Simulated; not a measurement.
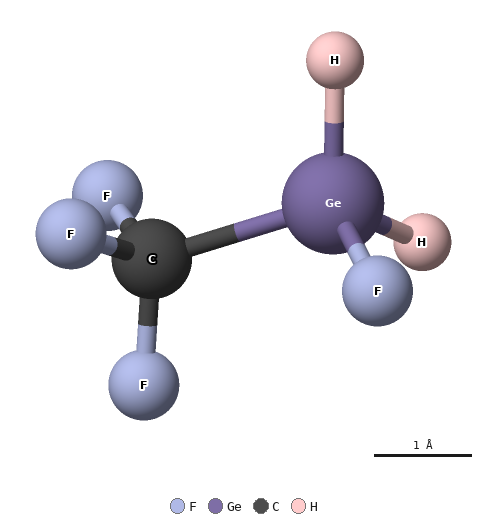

Figure 1. The structure (ball-and-stick view, seen at a tilt). Sticks mark near contacts.

**Single-point calculation, with input and output: CH2F4Ge**

CH2F4Ge, SMILES [F][GeH2][C](F)(F)F, computed with RKS PBE0-D4/def2-TZVPP.

The geometry comes from this level: PBE0-D4/def2-TZVP.

The program's output
```
Functional definition: PBE0
  name "PBE0"
  cite "Adamo & Barone, J. Chem. Phys. 110, 6158 (1999) doi:10.1063/1.478522"
  cite "Perdew, Burke & Ernzerhof, Phys. Rev. Lett. 77, 3865 (1996) doi:10.1103/PhysRevLett.77.3865"
  parent pbe
  parameter a = 0.25
  parameter kappa = 0.804
  parameter beta = 0.06672455060314922
  exchange = (1 - a)*pbe_x(kappa = kappa, mu = beta*pi^2/3) + a*exact_x
  correlation = pbe_c(beta = beta)
1323 factors; their error is unknown
mean field evaluation 1: about -68439.1324 eV, gradient 5.2e1 eV
mean field evaluation 2: about -68433.5396 eV, gradient 8.3e1 eV
mean field evaluation 4: about -68442.4463 eV, gradient 2.8e0 eV
mean field evaluation 8: about -68442.4537 eV, gradient 4.5e-2 eV
mean field evaluation 16: about -68442.7653 eV, gradient 4.6e-5 eV
mean field -68442.76526681 eV, -2515.2252313828 hartree, gradient 4.6e-5 eV, S^2 0.000000; 0 other end points of the search recorded, 0 dependent functions left out
reference -68442.76528935 eV, -2515.2252322111 hartree; 38, 38 occupied and 193, 193 virtual orbitals, 1323 factors
Total energy: -68442.89139902 eV, -2515.2298666559 hartree
```

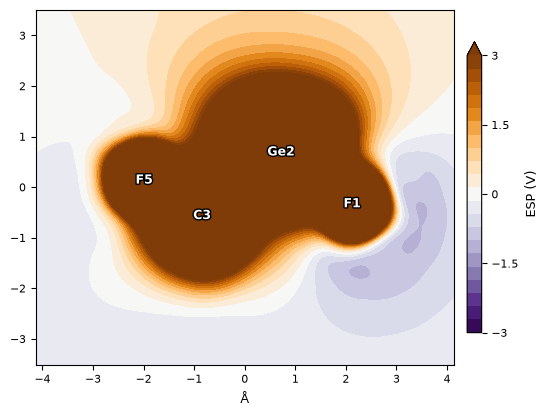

Figure 2. Electrostatic potential on the plane of atoms Ge2, C3 and F5. The section cuts through F, Ge and C sites.

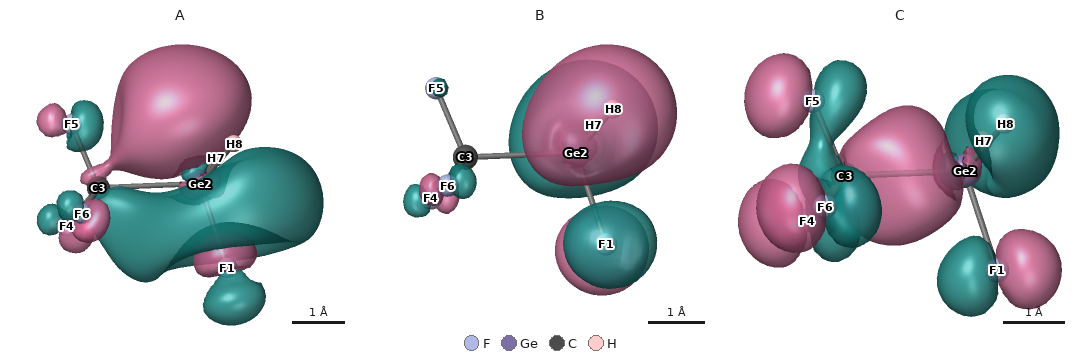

Figure 3. Three frontier orbitals at ±0.08 Å⁻³ᐟ² (teal and pink are the two phases). B is the HOMO−1 (−10.31 eV). It lies mainly on Ge2 (30 %), F1 (25 %), H7 (20 %) and H8 (20 %). C is the HOMO (−9.55 eV). By Hirshfeld shares it lies mainly on C3 (25 %), Ge2 (20 %), F4 (10 %), F6 (10 %) and F5 (10 %). A is the LUMO (−0.53 eV). It lies mainly on Ge2 (60 %) and F1 (15 %). The HOMO–LUMO gap is 9.02 eV between the orbital energies.

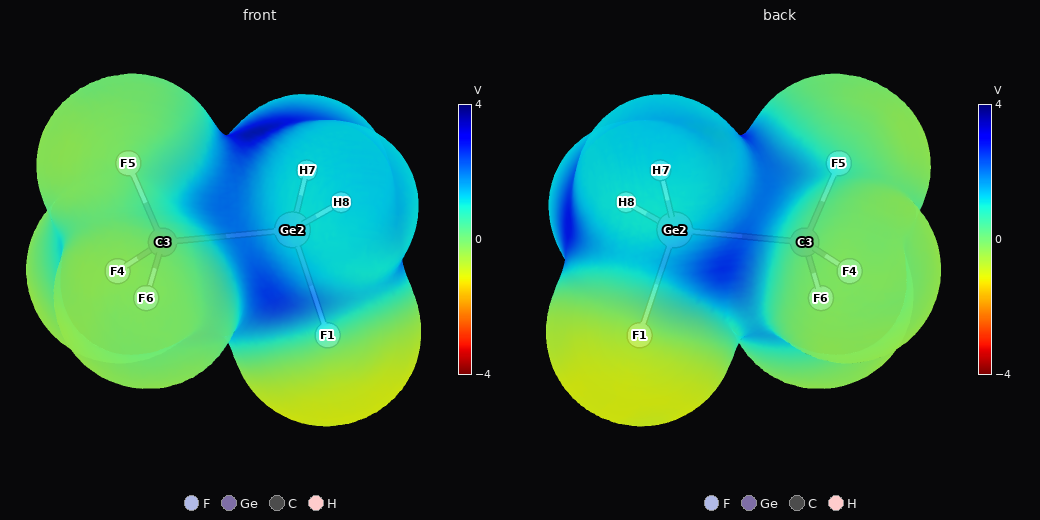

Figure 4. The electrostatic potential painted on the density surface at 0.004 e/bohr³, seen at a tilt and from behind; red is negative and blue positive. A positive charge is drawn to the negative regions and a negative charge to the positive ones.

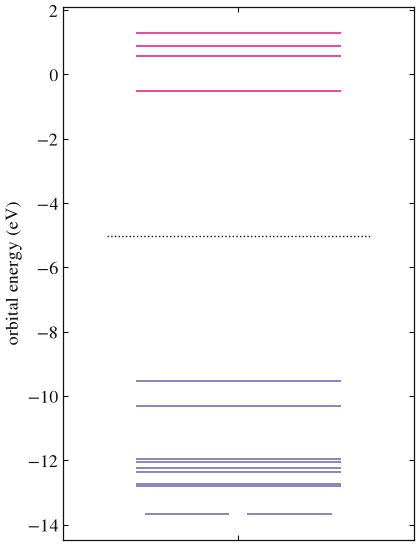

Figure 5. Orbital energies near the frontier; the dotted line parts filled from empty levels, and levels within 0.02 eV of each other stand side by side. Highest filled −9.55 eV, lowest empty −0.53 eV, 9.02 eV apart.

This output came from the following input.

The input
```yaml
crystal:
  periodic: [false, false, false]
  atoms:
    - {symbol: F, position_ang: [-1.251219, -1.751951, 0.323457]}
    - {symbol: Ge, position_ang: [0.279231, -0.961997, 0.133978]}
    - {symbol: C, position_ang: [-0.166258, 0.973354, -0.155734]}
    - {symbol: F, position_ang: [-0.911982, 1.164369, -1.249839]}
    - {symbol: F, position_ang: [0.965693, 1.684652, -0.313528]}
    - {symbol: F, position_ang: [-0.827687, 1.502571, 0.879655]}
    - {symbol: H, position_ang: [0.948946, -1.537555, -1.114532]}
    - {symbol: H, position_ang: [1.055274, -1.130543, 1.440844]}
basis:
  gaussian: {orbitals: def2-TZVPP}
hamiltonian: {xc: pbe0, dispersion: d4}
output: {orbitals: {seedname: orbitals}}
```

Launched with:
```bash
dft run in.yaml --threads 4 --pin off --events-out ev --progress --plain --max-ram 10444MiB
```

Results in brief

```csv
quantity,value
outcome,converged
total energy,−68442.8914 eV
mean-field energy,−68442.7653 eV
dispersion energy,−0.1261 eV
SCF solution under orbital rotations,stable
HOMO,−9.55 eV
LUMO,−0.53 eV
hardware,"4 threads of Arm Neoverse V1, 23 GiB of memory available, shared host"
wall time,2.8 s (CPU time 10 s)
peak memory,0.62 GiB
```
